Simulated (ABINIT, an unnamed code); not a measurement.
# SiC (Moissanite 3C): elastic constants by linear response

Aim: elastic and dielectric response of SiC (Moissanite 3C).

Calculated with ABINIT 10.8.3; DFT LDA, scalar-relativistic, plane waves, PseudoDojo norm-conserving pseudopotentials.

Experimental background.

“On melting of silicon carbide under pressure” (2012, arxiv:1210.3244) quotes from earlier work for SiC, 3C polytype (zincblende) (single crystals from silicon oxide and carbon black reaction at 2800 K, annealed in air): lattice constant a (a of cubic 3C-SiC starting crystals) 4.357 Å [Starting-material characterisation; no method, uncertainty or temperature given].

“Infrared properties of SiC particles” (1999, arxiv:astro-ph/9903031) quotes from earlier work for SiC, 3C (beta, cubic zinc blende) (literature average; scatter up to 0.2): ε∞ (high-frequency dielectric constant) 6.49 [average of published experimental values; polytype label garbled in the row, 3C inferred …].

For SiC, beta-SiC (3C, zinc blende) (near-stoichiometric polycrystalline SiC fibers (Hi-S, SA, Sylramic; C/Si below 1.1), cross sections, 300 K), “Non-Destructive Mechanical Characterization of Sic Fibers by Raman Spectroscopy” (2007, arxiv:cond-mat/0701342) gives, by micro-Raman backscattering, 514.5 nm: Raman mode (TO at Gamma (degenerate TO1/TO2), approximate peak position) about 796 cm⁻¹ [polymer-derived SiC fibers with excess carbon and stacking disorder; satellite line near …].

“Optical properties of silicon carbide for astrophysical applications I. New laboratory infrared reflectance spectra and optical constants” (2008, arxiv:0803.1210) reports for SiC, 3C (zinc blende), by FTIR reflectance, classical dispersion analysis (high-purity CVD 3C-SiC wafer, 292 K): infrared mode (TO at Gamma) about 797.5 cm⁻¹ [TO position from reflectance band and dispersion fit; imperfect surface polish].

Report form: the programs' logs are mostly left out.

## (1) Set-up

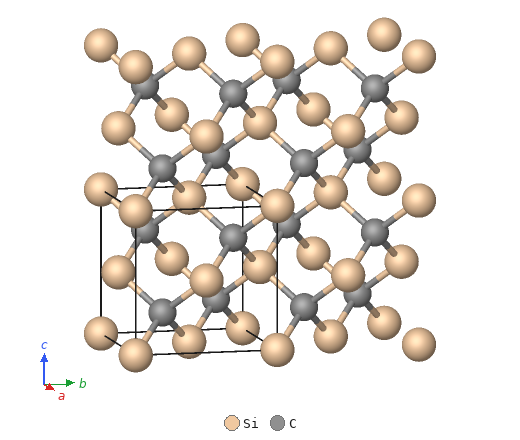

The starting structure, seen slightly off an axis (silicon light orange, carbon grey). 1×2×2 cells are drawn. This picture shows the conventional cell, with its axes. Bonds to atoms that aren't drawn are left out. Some periodic images of atoms are drawn too.

## (2) Relaxing the cell and atoms

The harmonic expansion starts where the forces on the atoms vanish, and stress shifts the frequencies, so cell and atoms are relaxed with tight thresholds.

The starting cell comes from a relaxation made beforehand in the unnamed code (LDA, PseudoDojo NC).

relax.abi reads:

```
# relaxation
ionmov 2
optcell 2
dilatmx 1.08
ntime 40
tolmxf 1.0d-05
tolvrs 1.0d-14
prtwf 0
prtden 0
chksymtnons 0

# basis, mesh and filling
ecut 37.0
ecutsm 0.5
ngkpt 10 10 10
nshiftk 1
shiftk 0.0 0.0 0.0
istwfk *1
occopt 1
nband 4
nstep 100
diemac 9.0
prtebands 0
prtgsr 0

# cell and atoms
acell 3*1.0 Angstrom
rprim 
    0.0 2.162856994 2.162856994
    2.162856994 0.0 2.162856994
    2.162856994 2.162856994 0.0
ntypat 2
znucl 14 6
natom 2
typat 1 2
xred 
    0.0 0.0 0.0
    0.25 0.25 0.25
pp_dirpath "./pseudo"
pseudos "Si.upf, C.upf"
```

Command:

```bash
$ OMP_NUM_THREADS=1 mpirun -n 8 abinit relax.abi > relax.log
```

Little changed from the start: no atom moved by 0.005 Å and no cell edge by 0.1 %.

Numbers from this step:

| Item | Value |
| --- | --- |
| volume per atom | 10.12 Å³ |
| pressure | -0.002733 GPa |

## (3) Self-consistent run for the response

The response is built on these wavefunctions, so the potential is converged far more tightly than an energy would need. ecutsm smooths the kinetic energy at the cutoff, which the strain response needs since the basis changes with the cell.

gs.abi reads:

```
# ground state
tolvrs 1.0d-16
prtden 1
prtwf 1

# basis, mesh and filling
ecut 37.0
ecutsm 0.5
ngkpt 12 12 12
nshiftk 1
shiftk 0.0 0.0 0.0
istwfk *1
occopt 1
nband 4
nstep 100
diemac 9.0
prtebands 0
prtgsr 0

# cell and atoms
acell 3*1.0 Angstrom
rprim 
    0.0 2.162837277 2.162837277
    2.162837277 0.0 2.162837277
    2.162837277 2.162837277 0.0
ntypat 2
znucl 14 6
natom 2
typat 1 2
xred 
    0.0 0.0 0.0
    0.25 0.25 0.25
pp_dirpath "./pseudo"
pseudos "Si.upf, C.upf"
```

Command:

```bash
$ OMP_NUM_THREADS=1 mpirun -n 8 abinit gs.abi > gs.log
```

Numbers from this step:

```
pressure : -0.003089 GPa
```

The cell stands at -0.0031 GPa, close enough for phonons.

## (4) The gap at rest

Empty bands on the ground state's density check that the gap assumed so far is there in this cell.

gap.abi reads:

```
# empty bands on the ground state's density
iscf -2
getden_filepath "gso_DEN"
tolwfr 1.0d-12
nbdbuf 2
prtwf 0

# basis, mesh and filling
ecut 37.0
ecutsm 0.5
ngkpt 12 12 12
nshiftk 1
shiftk 0.0 0.0 0.0
istwfk *1
occopt 1
nband 8
nstep 100
diemac 9.0
prtebands 0
prtgsr 0

# cell and atoms
acell 3*1.0 Angstrom
rprim 
    0.0 2.162837277 2.162837277
    2.162837277 0.0 2.162837277
    2.162837277 2.162837277 0.0
ntypat 2
znucl 14 6
natom 2
typat 1 2
xred 
    0.0 0.0 0.0
    0.25 0.25 0.25
pp_dirpath "./pseudo"
pseudos "Si.upf, C.upf"
```

Command:

```bash
$ OMP_NUM_THREADS=1 mpirun -n 8 abinit gap.abi > gap.log
```

Numbers from this step:

```yaml
gap_on_the_k_mesh: 1.311 eV
```

In this cell the gap on the mesh is 1.3 eV, indirect (smallest direct 4.6 eV), so fixed occupations hold.

## (5) Linear response at Γ

The derivative of the wavefunctions by k comes first, since the response to a field is built on it; then the field and the displacements that symmetry doesn't supply are solved at q = 0. Strain perturbations add the elastic and piezoelectric tensors.

It reads the wavefunctions written in step 3.

dfpt_gamma.abi reads:

```
ndtset 2

# common to the responses
getwfk_filepath "gso_WFK"
kptopt 2
nqpt 1
qpt 0.0 0.0 0.0
asr 0
chneut 0

# d/dk
rfelfd1 2
rfdir1 1 1 1
iscf1 -3
tolwfr1 1.0d-20

# displacements, field, strain
rfphon2 1
rfatpol2 1 2
rfdir2 1 1 1
rfelfd2 3
getddk2 1
rfstrs2 3
tolvrs2 1.0d-10
prtwf2 0

# basis, mesh and filling
ecut 37.0
ecutsm 0.5
ngkpt 12 12 12
nshiftk 1
shiftk 0.0 0.0 0.0
istwfk *1
occopt 1
nband 4
nstep 100
diemac 9.0
prtebands 0
prtgsr 0

# cell and atoms
acell 3*1.0 Angstrom
rprim 
    0.0 2.162837277 2.162837277
    2.162837277 0.0 2.162837277
    2.162837277 2.162837277 0.0
ntypat 2
znucl 14 6
natom 2
typat 1 2
xred 
    0.0 0.0 0.0
    0.25 0.25 0.25
pp_dirpath "./pseudo"
pseudos "Si.upf, C.upf"
```

Command:

```bash
$ OMP_NUM_THREADS=1 mpirun -n 8 abinit dfpt_gamma.abi > dfpt_gamma.log
```

Numbers from this step:

```yaml
miss_of_the_charge_sum_rule: 0.001527 e
largest_acoustic_frequency_at_the_zone_centre_before_the_sum_rule: 0.44 cm⁻¹
highest_optical_zone_centre_mode_no_lo_to_term: 798 cm⁻¹
lowest_optical_zone_centre_mode: 798 cm⁻¹
mean_high_frequency_dielectric_constant: 6.880
largest_born_charge_in_size_third_of_the_trace: 2.723 e
```

Born charge (rows field, columns displacement), before the sum rule (e), principal values of the symmetric part by kind of site:

```tsv
atom	atoms with these values	low	middle	high	mean
Si1	1	2.72	2.72	2.72	2.72
C2	1	-2.72	-2.72	-2.72	-2.72
```

In full for Si1:

```
2.72 0.00 0.00
0.00 2.72 0.00
0.00 0.00 2.72
```

High-frequency dielectric tensor:

```
6.88 0.00 0.00
0.00 6.88 0.00
0.00 0.00 6.88
```

The acoustic modes at Γ come out as far as 0.4 cm⁻¹ from zero, where they should vanish, a small numerical error; the Born charges miss their sum rule by 0.0015 e, which is good.

## (6) Zone-centre analysis

anaddb reads the merged derivatives, imposes the acoustic sum rule and charge neutrality, and adds the LO-TO term along chosen directions. Relaxed-ion constants follow from the clamped ones, the internal strain and the force constants.

anaddb.abi reads:

```
ddb_filepath "gamma_DDB"
output_file "anaddb.abo"
outdata_prefix "anaddb"
asr 1
chneut 1
enunit 2
eivec 1
nph1l 1
qph1l 0.0 0.0 0.0 1.0
dieflag 3
nph2l 3
qph2l 
    1.0 0.0 0.0 0.0
    0.0 0.0 1.0 0.0
    1.0 1.0 1.0 0.0
elaflag 3
instrflag 1
piezoflag 3
```

mrgddb.in reads:

```
gamma_DDB
merged
2
dfpt_gammao_DS2_DDB
gso_DDB
```

Command:

```bash
$ mrgddb < mrgddb.in > mrgddb.log
$ OMP_NUM_THREADS=1 anaddb anaddb.abi > anaddb.log
```

This step gave:

```
mean static dielectric constant      : 10.24
highest mode moved by the LO-TO term : 973.8 cm⁻¹
```

No LO-TO term; unit eigenvectors of the mass-weighted matrix, from anaddb's displacements. Modes at Γ, with each element's share of the kinetic energy:

```tsv
mode	frequency (cm⁻¹)	symmetry	Si %	C %
1	0.0	acoustic	70	30
2	0.0	acoustic	70	30
3	0.0	acoustic	70	30
4	798.0	T2	30	70
5	798.0	T2	30	70
6	798.0	T2	30	70
```

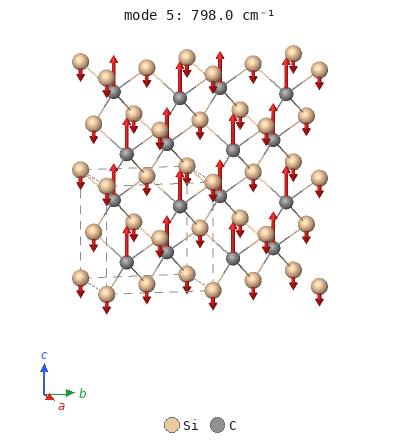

Displacement patterns of mode 5 at Γ; arrows are exaggerated. Bonds to atoms that aren't drawn are left out. 1×2×2 conventional cells are drawn. Some periodic images of atoms are drawn too.

Trace of the oscillator strength, degenerate modes summed. Lines of the infrared spectrum (strongest = 100):

```tsv
position (cm⁻¹)	lines merged	IR intensity, relative
798	3	100
```

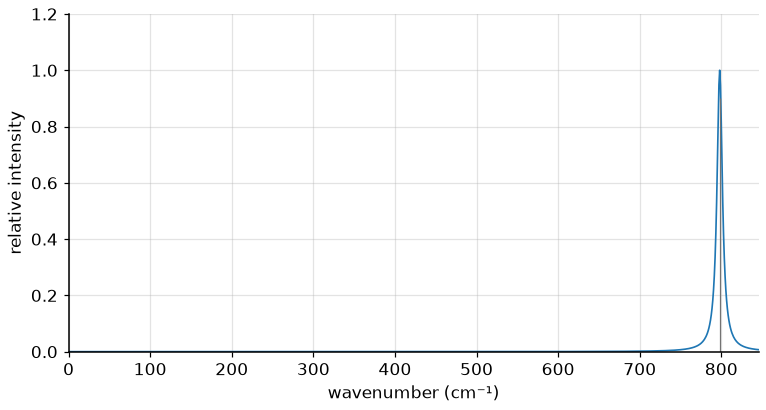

The infrared spectrum, broadened with Lorentzians of width 8 cm⁻¹; bars mark the lines.

Static dielectric tensor (ions relaxed, fixed cell):

```
10.24  0.00  0.00
 0.00 10.24  0.00
 0.00  0.00 10.24
```

C, clamped ions (GPa):

```
401.2 140.2 140.2   0.0   0.0   0.0
140.2 401.2 140.2   0.0   0.0   0.0
140.2 140.2 401.2   0.0   0.0   0.0
  0.0   0.0   0.0 284.2   0.0   0.0
  0.0   0.0   0.0   0.0 284.2   0.0
  0.0   0.0   0.0   0.0   0.0 284.2
```

C, relaxed ions (GPa):

```
401.2 140.2 140.2   0.0   0.0   0.0
140.2 401.2 140.2   0.0   0.0   0.0
140.2 140.2 401.2   0.0   0.0   0.0
  0.0   0.0   0.0 254.0   0.0   0.0
  0.0   0.0   0.0   0.0 254.0   0.0
  0.0   0.0   0.0   0.0   0.0 254.0
```

Piezoelectric e, clamped ions (C/m²). Tensor:

```tsv
field along	xx	yy	zz	yz	xz	xy
x	0	0	0	-0.9053	0	0
y	0	0	0	0	-0.9053	0
z	0	0	0	0	0	-0.9053
```

Piezoelectric e, relaxed ions (C/m²). Tensor:

```tsv
field along	xx	yy	zz	yz	xz	xy
x	0	0	0	0.0425	0	0
y	0	0	0	0	0.0425	0
z	0	0	0	0	0	0.0425
```

The rule moves no optical mode by more than 0.1 cm⁻¹.

## (7) Cross-check with the unnamed code

A second program on the same cell, potentials, cutoff and meshes tests the implementation of the phonon response, not its convergence. Its field response is summed in its own way.

This step: DFT LDA, scalar-relativistic, plane waves, PseudoDojo norm-conserving pseudopotentials (unnamed code).

input.yaml reads:

```yaml
crystal:
  lattice:
    - [0.0, 2.1628372774, 2.1628372774]
    - [2.1628372774, 0.0, 2.1628372774]
    - [2.1628372774, 2.1628372774, 0.0]
  atoms:
    - { symbol: Si, position: [0.0, 0.0, 0.0] }
    - { symbol: C, position: [0.25, 0.25, 0.25] }
kpoints:
  mp_grid: { grid: [12, 12, 12] }
hamiltonian:
  xc: lda
  pseudopotentials: { kind: nc, accuracy: standard }
scf:
  occupations: { method: fixed }
output:
  eigenvalues: true
basis:
  ecutwfc: 1006.821
phonons:
  method: dfpt
  dielectric: true
  rigid_motions: translations
```

Command:

```bash
$ dft run input.yaml --threads 8 --pin off --max-ram 16384MiB --backend cpu --events-out ev --progress --plain --runs-dir out
```

The job ended after 11 s (8 threads; peak memory 0.74 GiB).

Numbers from this step:

| Quantity | Value |
| --- | --- |
| sum-rule residual before enforcement | 1.01e-4 eV/Å² |
| miss of the charge sum rule | 2.40e-4 e |
| estimated error of the dielectric tensor | 0.01932 |
| estimated error of the Born charges | 0.008781 e |
| highest optical zone-centre mode (no LO-TO term) | 798.0 cm⁻¹ |
| lowest optical zone-centre mode | 798.0 cm⁻¹ |
| mean high-frequency dielectric constant | 6.870 |
| largest Born charge in size (third of the trace) | 2.722 e |
| mean static dielectric constant | 10.23 |
| highest mode moved by the LO-TO term | 974.0 cm⁻¹ |

Transverse modes. Infrared lines, with heights relative to the strongest:

```tsv
position (cm⁻¹)	label	IR intensity ((D/Å)²/amu), degenerate modes summed, relative
798	T2	100
```

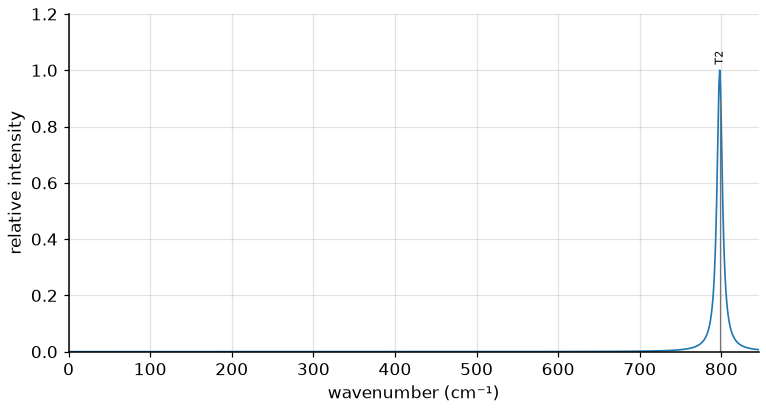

The infrared spectrum, broadened with Lorentzians of width 8 cm⁻¹; bars mark the lines.

## (8) The two compared: ABINIT PseudoDojo and the unnamed code, PseudoDojo

Worked out from the results:

| Item | Value |
| --- | --- |
| root-mean-square difference | 0.01 cm⁻¹ |
| largest difference | 0.01 cm⁻¹ |

Frequencies side by side, by row:

```tsv
q (reciprocal lattice)	mode	ABINIT PseudoDojo (cm⁻¹)	unnamed code, PseudoDojo (cm⁻¹)
0 0 0	1	0	0
0 0 0	2	0	0
0 0 0	3	0	0
0 0 0	4	798	798
0 0 0	5	798	798
0 0 0	6	798	798
```

The two runs side by side. Further quantities:

```tsv
quantity	ABINIT PseudoDojo	unnamed code, PseudoDojo
mean ε∞	6.88	6.869
largest Born charge in size (e; the first before, the second after the charge sum rule)	2.723	2.722
summed IR intensity ((D/Å)²/amu)	60.98	60.97
```

At the zone centre the largest difference (acoustic modes at Γ apart) is 0.001 % of the highest mode.

## (9) Finite strains in the unnamed code

Finite strains of the cell give the same constants by another road.

Edit input.yaml of step 7 so:

```diff
@@ -16,2 +16,4 @@
 output:
+  forces: true
+  stress: true
   eigenvalues: true
@@ -19,5 +21,3 @@
   ecutwfc: 1006.821
-phonons:
-  method: dfpt
-  dielectric: true
-  rigid_motions: translations
+elastic:
+  mode: relaxed_ion
```

The job ended after 22 s (8 threads; peak memory 0.5 GiB; 2.9 min of CPU time).

Numbers from this step:

| Quantity | Value |
| --- | --- |
| pressure | 0.004652 GPa |

The Voigt bulk modulus by finite strains is 228.2 GPa.

## (10) Side by side

The two runs side by side. Further quantities:

```tsv
quantity	ABINIT	unnamed code
C11 (GPa)	401.2	403.2
C12 (GPa)	140.2	140.6
C13 (GPa)	140.2	140.6
C22 (GPa)	401.2	403.2
C23 (GPa)	140.2	140.6
C33 (GPa)	401.2	403.2
C44 (GPa)	254	254.5
C55 (GPa)	254	254.5
C66 (GPa)	254	254.5
```

## (11) What came out

```json
{"space group after relaxation": "F-43m", "volume per atom": "10.1 Å³", "highest optical zone-centre mode (no LO-TO term)": "798 cm⁻¹", "highest mode moved by the LO-TO term": "973.8 cm⁻¹", "mean high-frequency dielectric constant": "6.88", "largest Born charge in size (third of the trace)": "2.72 e", "mean static dielectric constant": "10.2", "C11, C33, C44, C12 (relaxed ions)": "401.2, 401.2, 254.0, 140.2 GPa", "imaginary optical modes at the zone centre (no q mesh in this session)": "none", "largest difference from the unnamed code, PseudoDojo": "0.01 cm⁻¹"}
```

In words: SiC (Moissanite 3C) has a bulk modulus of 227.2 GPa (Voigt mean, relaxed ions). Its largest piezoelectric constant is 0.043 C/m² in size. At the LDA level the optical modes of SiC (Moissanite 3C) at the zone centre (no LO-TO term) lie at 798 cm⁻¹. Along the directions run, the highest mode that the macroscopic field moves lies at 974 cm⁻¹. Lattice motion raises the mean dielectric constant from 6.880 to 10.24. Letting the ions relax under strain lowers the stiffness by up to 30 GPa. Strain response and finite strains agree within 0.5 % of the largest constant. The Lyddane-Sachs-Teller relation holds: (ωLO/ωTO)² is 1.49 and ε₀/ε∞ is 1.49. ABINIT PseudoDojo and the unnamed code, PseudoDojo agree to 0.01 cm⁻¹ (0.001 % of the highest mode compared) on all solved modes but the acoustic ones at Γ, without the LO-TO term. These are harmonic frequencies at zero temperature: anharmonic shifts and linewidths and thermal expansion are left out. The unnamed code warns that the cutoff lies 10 % under the one recommended for these files; agreement at one cutoff is not convergence.

Computed beside measured:

| quantity | measured | LDA PseudoDojo norm-conserving, ABINIT | LDA PseudoDojo norm-conserving |
| --- | --- | --- | --- |
| lattice constant a (Å) | 4.357 | 4.326 (-0.7 %) | - |
| ε∞ (mean of the tensor) | 6.49 | 6.88 (+6.0 %) | 6.87 (+5.8 %) |
| Raman mode, TO at Gamma (degenerate … (cm⁻¹) | 796 | 798 (+0.3 %) | 798 (+0.3 %) |
| infrared mode, TO at Gamma (cm⁻¹) | 797.5 | 798 (+0.1 %) | 798 (+0.1 %) |

Measured values from arxiv:1210.3244 (2012), arxiv:astro-ph/9903031 (1999), arxiv:cond-mat/0701342 (2007) and arxiv:0803.1210 (2008).

**Verdict.** The lattice constant a is off by -0.7 %: fair agreement. The ε∞ is off by +6.0 % at LDA PseudoDojo norm-conserving, ABINIT: good agreement. The Raman mode is off by +0.3 % at LDA PseudoDojo norm-conserving, ABINIT: good agreement. The infrared mode is off by +0.1 % at LDA PseudoDojo norm-conserving, ABINIT: good agreement. The grades are ours: good and fair within 0.7 and 1.5 % for the lattice constant a, 7 and 18 % for the ε∞, 3 and 7 % for the Raman mode and 3 and 7 % for the infrared mode. Zero-point motion and thermal expansion (measured at up to 300 K) are not in the computed lattice constants, Raman mode and infrared mode.

[Host names and launcher messages were left out of these logs when they were recorded.]

[Logs are printed without paths, hosts, clocks, repeated set-up lines and the standing remarks that a program may print on its own settings, such as how far it seeks lower states.]

[Hosts, paths, dates, database ids (printed as entryN), source tags and the programs' standing remarks are cut or masked in the printed files.]
